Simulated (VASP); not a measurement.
# Density of states of PtSe₂

Sudovikovite (PtSe₂) (space group P3̄m1, No. 164), a = 3.762 Å and c = 4.832 Å. A PBEsol calculation by VASP (12 × 12 × 8 k-points). The cell was relaxed with PBEsol. Zero is the Fermi level.

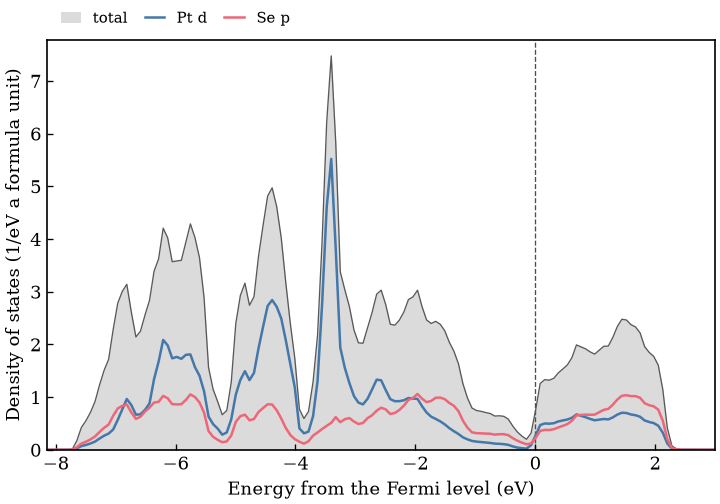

At the Fermi level there are 0.69 states per eV and formula unit; within 0.3 eV of it the states are a mix of Pt d (35 %) and Se p (30 %). Free of electron–phonon enhancement, the electronic heat capacity that goes with it has γ = 1.6 mJ/(mol K²). The filled states reach without a break from zero down to about −7.6 eV and hold 18 electrons a formula unit; taken together they are a mix of Pt d (45 %) and Se p (25 %). The uppermost eV alone is mainly Se p (about 45 %). The run's other 4 electrons a formula unit lie deeper. The curves by orbital and the shares of the total count only what lies inside spheres round the atoms; the rest lies between them. Spin–orbit coupling is left out; with Pt in the crystal it would split and shift some of these bands.

The run (VASP, SCF and DOS, PBEsol, PtSe2, 3 atoms, k-mesh 12×12×8, cutoff 400 eV) took 27 s on 2 MPI ranks of Intel Xeon 6975P-C (Granite Rapids), shared host.
